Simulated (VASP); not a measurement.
# TiSi2: pressure against volume, fitted and tested on a withheld row

System: TiSi2, 2 Ti and 4 Si in the cell, space group Fddd. From the study “A VASP study of TiSi2 (PBE + D3): structure first, properties next”.

Method: PBE with D3; plane waves and PAW (Ti_sv, Si) (VASP 6.6.1). Settings shared by all rows: PAW datasets (Ti_sv, Si), PAW release PBE 64, 6×6×6 k-mesh, ENCUT 400 eV, ISMEAR 0, SIGMA 0.05 eV. The k-sampling is coarse for a metal, so the Fermi level, pressures and the shape of the cell carry errors. No search among competing phases was made, and a listed structure need not be the one stable at ambient conditions. All values are for a static lattice at zero temperature.

Each row is one run; the cell is scaled evenly and the fractional positions agree within 0.0002.

Results; the value marked ? is withheld:

```
volume (Å³/atom)  pressure (GPa)
          12.835           11.16
          13.108            7.03
          13.381               ?
          13.654            0.00
          13.927           -2.99
            14.2           -5.65
          14.473           -8.02
```

Choose a law, fit it, and give the withheld pressure (volume = 13.381 Å³/atom).

**Law.** The bulk modulus is B = −dP/d ln V, and it changes with volume, so the pressure is fitted as a parabola in u = ln(V/13.654). In symbols, P = c0 + c1 u + c2 u², with pressure in GPa.

**Fit.** Least squares on 6 rows gives c0 = -0.0018062, c1 = -158.238 and c2 = 355.997.

```
volume (Å³/atom)          u  computed     fit  computed − fit
          12.835  -0.061857     11.16  11.148           0.012
          13.108   -0.04081      7.03   7.049          -0.019
          13.654          0      0.00  -0.002           0.002
          13.927   0.019797     -2.99  -2.995           0.005
            14.2   0.039209     -5.65  -5.659           0.009
          14.473   0.058252     -8.02  -8.012          -0.008
```

At V = 13.654, where u = 0, the slope gives B = −dP/d ln V = 158 GPa. The fit crosses zero pressure at u = -1.1e-5, V = 13.65 Å³/atom.

Shape and fractional positions are held, so this modulus can lie above that of a cell free to relax.

**Prediction.** At volume = 13.381 Å³/atom, u = -0.020197, so the law predicts 3.339 GPa. The computed value is 3.33 GPa, 0.009 below the prediction (0.3 % of it). The row lies between fitted rows, so this is an interpolation. The miss is about equal to the rms residual of the fit, 0.011.

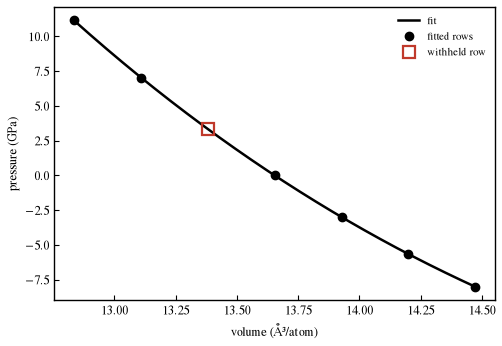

The rows, the fitted law and the withheld row.

Measured cost of this study's runs, whether or not they are used above (VASP, SCF, PBE with dispersion, TiSi2, 6 atoms, k-mesh 6×6×6, cutoff 400 eV): 7 runs, 43 to 53 s each, on 2 MPI ranks of Intel Xeon Platinum 8488C (Sapphire Rapids), shared host.

[Lines on the potential files, build, host, timing and source positions are cut from VASP's logs without a mark.]

[Logs are printed without paths, hosts, clocks, repeated set-up lines and the standing remarks that a program may print on its own settings, such as how far it seeks lower states.]

[Hosts, paths, dates, database ids (printed as entryN), source tags and the programs' standing remarks are cut or masked in the printed files.]

[A measured line is paired with the nearest computed mode of its activity, which favours agreement.]

[In band tables of VASP the shares of atoms and orbitals are scaled to a sum of 1 inside the atoms' spheres.]
